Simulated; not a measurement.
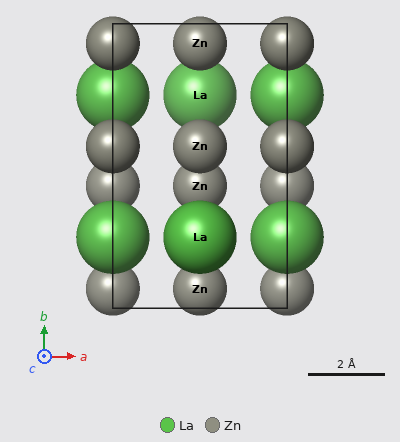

*The structure as given in the input (spheres-only view of the cell 2 times as large as that of the calculation, set on its symmetry axes, along the c axis). An atom can appear more than once, as a periodic image.*

Run report: LaZn₂, geometry relaxation

The run: geometry relaxation of LaZn₂ (6 atoms in the cell). Method and program: DFT PBEsol, scalar-relativistic, plane waves, PAW, no spin polarisation.

The structure derives from an entry of the Crystallography Open Database.

**The input**
```yaml
crystal:
  lattice:
    - [-2.3106805584, 3.7736751282, 3.6202011902]
    - [2.3106805584, -3.7736751282, 3.6202011902]
    - [2.3106805584, 3.7736751282, -3.6202011902]
  atoms:
    - { symbol: La, position: [0.8037884831, 0.5537884831, 0.25] }
    - { symbol: La, position: [0.1962115169, 0.4462115169, 0.75] }
    - { symbol: Zn, position: [0.2317670314, 0.1624075812, 0.0693594502] }
    - { symbol: Zn, position: [0.5930481309, 0.1624075812, 0.4306405498] }
    - { symbol: Zn, position: [0.7682329686, 0.8375924188, 0.9306405498] }
    - { symbol: Zn, position: [0.4069518691, 0.8375924188, 0.5693594502] }
basis:
  ecutwfc: 420
kpoints:
  mp_grid: { grid: [8, 8, 8] }
hamiltonian:
  xc: pbesol
scf:
  occupations: { method: gaussian, width: 0.05 }
output:
  forces: true
  stress: true
  eigenvalues: true
relax:
  adjacent_minimum: "off"
  f_tol: 0.005
  max_steps: 80
  cell: { stress_tol: 0.05 }
```

Hardware: 8 threads of Arm Neoverse V2, 24 GiB of memory available, shared host.

Run as:
```bash
dft run input.yaml --threads 8 --pin off --max-ram 14336MiB --backend cpu --events-out ev --progress --plain --runs-dir out
```

**Output**
```
Engine: dft, aarch64-unknown-linux-gnu
Pseudopotentials: kind: paw
Pseudopotential: La, paw, valence charge 11, recommended cutoff 420 eV (normal), La.paw
Pseudopotential: Zn, paw, valence charge 12, recommended cutoff 420 eV (normal), Zn.paw
Functional definition: PBEsol
  exchange = pbesol_x
  correlation = pbesol_c
Crystal: 6 atoms, lattice volume = 126.269 Å³
Basis set: ecut = 420 eV, 2503 PW (Γ), exchange–correlation on 80×80×80 points (8 copies of the dense FFT grid, shifted against one another)
Bands: 42, of which v1, the nominal top of the filled ones, is band 35 counted from 1 (34 counted from 0)
Symmetry: 8 space group operations
Space group: Imma (ITA 74), of the structure as read, at distance tolerance 5.0e-5 Å
k-points: 95 of 512
Non-local potential: La, projectors of the file, l = 0: 3, l = 1: 2, l = 2: 2, l = 3: 3
Non-local potential: Zn, projectors of the file, l = 0: 2, l = 1: 2, l = 2: 3, l = 3: 1
PAW form: soft (Blöchl's): semilocal exchange-correlation on the pseudo side does not see the compensation charge
PAW frozen core: La, regenerated for the run's functional, and the local potential with it (the file was generated under x = pbe(κ = 0.804, μ = 0.2195149727645171), c = pbe(β = 0.06672455060314922))
PAW frozen core: Zn, regenerated for the run's functional, and the local potential with it (the file was generated under x = pbe(κ = 0.804, μ = 0.2195149727645171), c = pbe(β = 0.06672455060314922))
PAW one-centre angular grid: La, 590 points (default); XC on 64 Gauss nodes
PAW one-centre angular grid: Zn, 590 points (default); XC on 64 Gauss nodes
Initial density: superposition of atomic densities (neutral atoms: chi_scale 0, normalization atom), corrected by the library's trained network
Initial wavefunctions: pseudopotential atomic-orbital guess
Functional: x = pbesol(κ = 0.804, μ = 0.12345679012345678), c = pbesol(β = 0.046)
SCF iter   1: F=—  HF=-25448.287822 eV  |F-HF|=—  |Δ(HF+E_count)|=         —  Δρ=4.05e-3  dr2=2.30e-2  ethr=1.77e-3  ⟨swp⟩=10.5  Hψ=23080  notcnv=0  defer=2
preconditioner: auto → Kerker (q_TF=auto, 2.473 Å⁻¹)  [metal: Δε(μ)=0.009 eV  Ē_g=9.062 eV  σ=0.050 eV  W_gap=0.10  n_scr=36 (ndim 8)  ℏωp=26.8 eV  f_vac=0.000  D(μ)=4.59/eV (n_scr^D=36)]
SCF iter   2: F=—  HF=-25448.283929 eV  |F-HF|=—  |Δ(HF+E_count)|=   3.89e-3  Δρ=1.96e-3  dr2=8.08e-3  ethr=3.28e-5  ⟨swp⟩=2.4  Hψ=7775  notcnv=0  defer=48
SCF iter   3: F=—  HF=-25448.282414 eV  |F-HF|=—  |Δ(HF+E_count)|=   1.51e-3  Δρ=1.41e-3  dr2=3.70e-3  ethr=1.15e-5  ⟨swp⟩=2.0  Hψ=5690  notcnv=0  defer=48
SCF iter   4: F=—  HF=-25448.281484 eV  |F-HF|=—  |Δ(HF+E_count)|=   9.30e-4  Δρ=3.26e-4  dr2=8.62e-5  ethr=5.28e-6  ⟨swp⟩=2.0  Hψ=6823  notcnv=0  defer=48
SCF iter   5: F=—  HF=-25448.281470 eV  |F-HF|=—  |Δ(HF+E_count)|=   1.46e-5  Δρ=5.94e-5  dr2=9.04e-6  ethr=1.23e-7  ⟨swp⟩=2.2  Hψ=7042  notcnv=0  defer=64
SCF iter   6: F=—  HF=-25448.281468 eV  |F-HF|=—  |Δ(HF+E_count)|=   1.41e-6  Δρ=2.00e-5  dr2=4.30e-7  ethr=1.29e-8  ⟨swp⟩=2.0  Hψ=6896  notcnv=0  defer=77
SCF iter   7: F=-25448.281468 eV  HF=-25448.281468 eV  |F-HF|=1.95e-8  |Δ(HF+E_count)|=   1.59e-7  Δρ=7.61e-6  dr2=5.61e-8  ethr=1.43e-10  ⟨swp⟩=13.0  Hψ=20990  notcnv=0
SCF 1 converged in 7 iterations: F = -25448.281468 eV  dr2 = 5.61e-8
  greatest PAW one-centre occupation: 0.980 electrons in one spin orbital (limit 2), on the Zn atom at site 4 (counted from 0), in its partial waves of l = 2
relax step   1: F+E_penalty+E_count = -25448.28146828 eV  Δ(F+E_penalty+E_count) = +0.000e0 eV  max|allowed force component| = 6.306e-4 eV/Å  Δτ_max = 0.0000 Å  P = -0.005 GPa  Ω = 126.269 Å³  (7 SCF iters, dr2 threshold 1.00e-7 eV, accepted)
Initial density: handed on by an earlier stage of this run
Initial wavefunctions: pseudopotential atomic-orbital guess (no wavefunctions were taken with the density)
iter 1 solved again at ethr=3.43e-7 eV; its pass at ethr=3.10e-3 eV (dr2=2.40e-4 eV) is discarded
SCF iter   1: F=—  HF=-25448.281482 eV  |F-HF|=—  |Δ(HF+E_count)|=         —  Δρ=7.69e-6  dr2=6.34e-8  ethr=3.43e-7  ⟨swp⟩=3.3  Hψ=31488  notcnv=0
eigensolver tolerance schedule: the retry pair's looser diagonalisation over-reported the residual by 3782.30 of it (diagonalisation noise at 0.72 of the residual, at the tolerance the schedule requests for it); recorded, not acted on — ethr = c·dr2/N_el stays at c = 1.0e-1
preconditioner: auto → Kerker (q_TF=auto, 2.473 Å⁻¹)  [metal: Δε(μ)=0.009 eV  Ē_g=9.089 eV  σ=0.050 eV  W_gap=0.11  n_scr=36 (ndim 8)  ℏωp=26.8 eV  f_vac=0.000  D(μ)=5.00/eV (n_scr^D=40)]
SCF iter   2: F=—  HF=-25448.281468 eV  |F-HF|=—  |Δ(HF+E_count)|=   1.35e-5  Δρ=3.28e-6  dr2=1.79e-8  ethr=9.06e-11  ⟨swp⟩=3.0  Hψ=9170  notcnv=0
SCF iter   3: F=—  HF=-25448.281468 eV  |F-HF|=—  |Δ(HF+E_count)|=   1.24e-9  Δρ=2.92e-6  dr2=8.06e-9  ethr=2.55e-11  ⟨swp⟩=2.0  Hψ=6529  notcnv=0
SCF iter   4: F=—  HF=-25448.281468 eV  |F-HF|=—  |Δ(HF+E_count)|=   1.86e-9  Δρ=8.18e-7  dr2=1.03e-9  ethr=1.15e-11  ⟨swp⟩=2.0  Hψ=5929  notcnv=0
SCF iter   5: F=—  HF=-25448.281468 eV  |F-HF|=—  |Δ(HF+E_count)|=  7.28e-12  Δρ=3.44e-7  dr2=1.43e-10  ethr=1.47e-12  ⟨swp⟩=2.6  Hψ=6210  notcnv=0
SCF iter   6: F=-25448.281468 eV  HF=-25448.281468 eV  |F-HF|=3.64e-12  |Δ(HF+E_count)|=  4.00e-11  Δρ=5.92e-8  dr2=2.70e-12  ethr=1.00e-12  ⟨swp⟩=8.3  Hψ=17697  notcnv=0
SCF 2 converged in 6 iterations: F = -25448.281468 eV  dr2 = 2.70e-12
  greatest PAW one-centre occupation: 0.980 electrons in one spin orbital (limit 2), on the Zn atom at site 5 (counted from 0), in its partial waves of l = 2
relax step   2: F+E_penalty+E_count = -25448.28146829 eV  Δ(F+E_penalty+E_count) = -1.579e-8 eV  max|allowed force component| = 5.380e-4 eV/Å  Δτ_max = 0.0000 Å  P = -0.005 GPa  Ω = 126.269 Å³  stress off target by 9.69e-3 GPa  SCF on the basis re-selected at this cell (its energy is not comparable with the rows above)  (6 SCF iters)
```

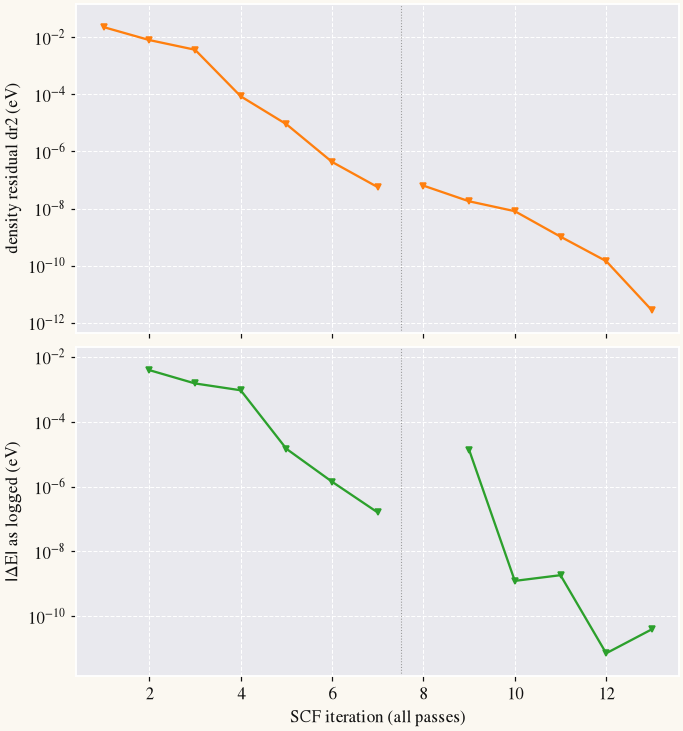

*Convergence of the self-consistent field: density residual dr2 and size of the energy change against the SCF iteration. The dotted lines part the SCF passes of the relaxation: geometry steps, rejected trials and re-solves on a re-selected basis.*

The passes take 7 and 6 iterations.

```
basis re-selected at this cell: Δ(F+E_penalty+E_count) = -1.579e-8 eV, ΔP = +0.000 GPa vs the last step (what re-selecting the basis moved, of the pressure what is left beyond the Pulay correction that the steps carried, after the strain that the cell walked since its last selection, with what the two solves' SCF thresholds leave and, on support functions, any second-order correction that the steps lacked; it is no measure of the basis error at this ecutwfc). This SCF's stress stands 9.69e-3 GPa from its target on what of the cell is left free (relax.cell.stress_tol is 5.00e-2 GPa) and its largest allowed force component is 5.38e-4 eV/Å (relax.f_tol is 5.00e-3 eV/Å): within both
SCF converged after 6 iterations
Free energy (F): -25448.281468 eV
Harris-Foulkes:  -25448.281468 eV  (|F-HF|=3.64e-12)
Internal energy: -25448.275224 eV  (E = F + TS)
E sigma→0 (E₀):  -25448.278346 eV
Entropy (-TS):   -0.006244 eV (-1.041 meV/atom)
Fermi energy:    11.467331 eV
--- Per-component energies (eV) ---
  E_band       = 161.815466
  E_kinetic    = 913.653296
  E_local      = -7545.824232  (includes V_loc(G=0)·N_el)
  E_nonlocal   = 2631.981670
  E_hartree    = 3176.304813
  E_xc         = -825.421906
  E_vxc        = -511.982188  (∫ρ·V_xc dr)
  E_paw        = -17799.693024  (= ΣΔE_a)
  E_vpaw       = -1678.621318  (= ΣTr[D̂ρ^β])
  E_aug_tail   = -0.001463  (compensation charges beyond the density's cutoff)
  E_ewald      = -6002.802816
  E_core_change = 3.528439  (= ΣΔE_core)
  E_smearing   = -0.006244  (= −TS)
  E_closure    = 0.000000  (closes the sum)
  Σ components = -25448.281468   (vs F -25448.281468, Δ=0.00e0)
--- Forces (eV/Å), atoms counted from 1 ---
  atom   1  La    -0.00000000    -0.00000000    -0.00053799
  atom   2  La     0.00000000     0.00000000     0.00053799
  atom   3  Zn    -0.00000000     0.00044040     0.00007289
  atom   4  Zn    -0.00000000    -0.00044040     0.00007289
  atom   5  Zn     0.00000000    -0.00044040    -0.00007289
  atom   6  Zn     0.00000000     0.00044040    -0.00007289
  max |Σ_I F_I| component: 6.94e-18 eV/Å
--- Stress (GPa, compression-positive) ---
       -0.009396       0.000000       0.000000
        0.000000       0.003067      -0.000000
        0.000000      -0.000000      -0.009686
  P = ⅓ Tr σ = -0.0053 GPa (-0.053 kbar)
--- Band table (eV; the first three rows and the last of 95) ---
  k-point 0: bands = ["-21.0716", "-20.9304", "-5.1479", "-4.9984", "-4.8382", "-4.6377", "-4.6056", "-4.5143", "3.8609", "4.1666", "4.1819", "4.2339", "4.2437", "4.2629", "4.2629", "4.2692", "4.3843", "4.4515", "4.4683", "4.5160", "4.5558", "4.5822", "4.6123", "4.6535", "4.6662", "4.7391", "4.8393", "4.8936", "4.9638", "7.2471", "9.1461", "9.6605", "10.1430", "10.3071", "10.5372", "10.9949", "12.2557", "13.0032", "13.3595", "13.3811", "13.4754", "13.4924"]
  k-point 1: bands = ["-21.0653", "-20.9350", "-5.1457", "-4.9819", "-4.8858", "-4.6290", "-4.6161", "-4.5329", "3.9967", "4.1446", "4.1956", "4.1956", "4.2597", "4.2669", "4.2828", "4.3001", "4.3538", "4.4558", "4.4813", "4.4896", "4.5359", "4.6346", "4.6502", "4.6642", "4.6668", "4.7375", "4.8570", "4.9072", "4.9502", "7.3082", "8.3981", "9.6129", "10.3115", "10.6642", "10.9312", "11.0936", "12.6060", "12.7647", "13.1677", "13.2556", "13.4425", "13.4818"]
  k-point 2: bands = ["-21.0478", "-20.9482", "-5.1423", "-4.9919", "-4.9207", "-4.6822", "-4.5956", "-4.5747", "4.1030", "4.1137", "4.1783", "4.1788", "4.2466", "4.2612", "4.2727", "4.3228", "4.3619", "4.4599", "4.5109", "4.5417", "4.6096", "4.6751", "4.6967", "4.7260", "4.7276", "4.7798", "4.9212", "4.9525", "4.9697", "7.5285", "7.6142", "9.2612", "10.7490", "10.8602", "11.2389", "11.3672", "12.3222", "12.6718", "12.9775", "13.1121", "13.4436", "13.4730"]
  k-point 94: bands = ["-21.0199", "-20.9797", "-5.2522", "-5.1920", "-4.9163", "-4.5949", "-4.5234", "-4.3848", "4.0806", "4.1063", "4.1309", "4.2420", "4.2525", "4.2873", "4.3189", "4.3226", "4.3358", "4.3641", "4.4263", "4.5553", "4.5730", "4.6203", "4.6367", "4.7568", "4.8038", "4.8333", "4.8496", "4.8856", "6.2115", "6.9850", "7.0075", "9.3458", "10.9520", "11.1246", "12.5262", "12.6130", "12.6383", "12.6397", "12.7805", "12.8234", "13.1347", "13.2377"]
--- Relaxed structure (1 steps of the walk, 1 accepted, 1 SCFs on fresh bases) ---
  F+E_penalty+E_count = -25448.28146829 eV   max|allowed force component| = 5.380e-4 eV/Å   (the final SCF, on the basis selected at the relaxed cell)
  cell:  # Å, volume = 126.2691 Å³
    - [-2.3106805584, 3.7736751282, 3.6202011902]
    - [2.3106805584, -3.7736751282, 3.6202011902]
    - [2.3106805584, 3.7736751282, -3.6202011902]
  atoms:
    - { symbol: La, position: [0.8037884831, 0.5537884831, 0.25000000000000006] }
    - { symbol: La, position: [0.19621151689999994, 0.44621151689999994, 0.7499999999999999] }
    - { symbol: Zn, position: [0.2317670314, 0.162407581175, 0.06935945022499998] }
    - { symbol: Zn, position: [0.59304813095, 0.162407581175, 0.4306405497750001] }
    - { symbol: Zn, position: [0.7682329686, 0.8375924188249999, 0.9306405497749999] }
    - { symbol: Zn, position: [0.40695186904999986, 0.837592418825, 0.5693594502250001] }
```

**Trajectory as extended XYZ (Å, eV, eV/Å), 2 frames, from step=1 to step=2**
```
6
Lattice="-2.3107 3.7737 3.6202 2.3107 -3.7737 3.6202 2.3107 3.7737 -3.6202" Properties=species:S:1:pos:R:3:forces:R:3 step=1 energy=-25448.28147 pressure_GPa=-0.01
La    0.0000    1.8868    4.0097    0.0000   0.0000  -0.0006
La    2.3107    1.8868   -0.3895    0.0000   0.0000   0.0006
Zn    0.0000    0.5235    1.1759    0.0000   0.0005   0.0001
Zn    0.0000    3.2502    1.1759    0.0000  -0.0005   0.0001
Zn    2.3107    3.2502    2.4443    0.0000  -0.0005  -0.0001
Zn    2.3107    0.5235    2.4443    0.0000   0.0005  -0.0001
6
Lattice="-2.3107 3.7737 3.6202 2.3107 -3.7737 3.6202 2.3107 3.7737 -3.6202" Properties=species:S:1:pos:R:3:forces:R:3 step=2 energy=-25448.28147 pressure_GPa=-0.01
La    0.0000    1.8868    4.0097    0.0000   0.0000  -0.0005
La    2.3107    1.8868   -0.3895    0.0000   0.0000   0.0005
Zn    0.0000    0.5235    1.1759    0.0000   0.0004   0.0001
Zn    0.0000    3.2502    1.1759    0.0000  -0.0004   0.0001
Zn    2.3107    3.2502    2.4443    0.0000  -0.0004  -0.0001
Zn    2.3107    0.5235    2.4443    0.0000   0.0004  -0.0001
```

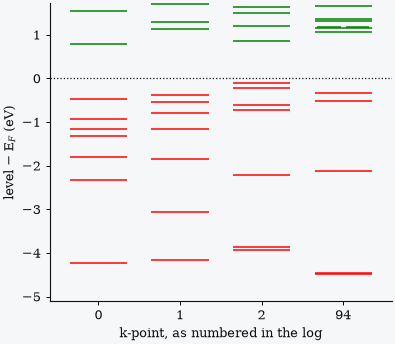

*Kohn–Sham levels near the Fermi level (dotted) at the few k-points that the log prints; levels within 0.02 eV of each other stand side by side.*

The system is metallic on the full mesh.

**Summary**

| quantity | value |
| --- | --- |
| outcome | converged |
| space group (tolerance 0.01 Å) | Imma (74) |
| electrons treated | 70 |
| free energy | −25448.2815 eV |
| Fermi energy | 11.467 eV |
| gap on the k-point mesh | none (metallic) |
| pressure | −0.01 GPa |
| final volume | 126.27 Å³ |
| largest force (length of the vector) at the end | 0.001 eV/Å |
| final cell | a = 5.717 Å, b = 5.717 Å, c = 5.717 Å, α = 132.32°, β = 97.39°, γ = 101.42° |
| wall time | 10 s (CPU time 74 s) |
| peak memory | 0.86 GiB |
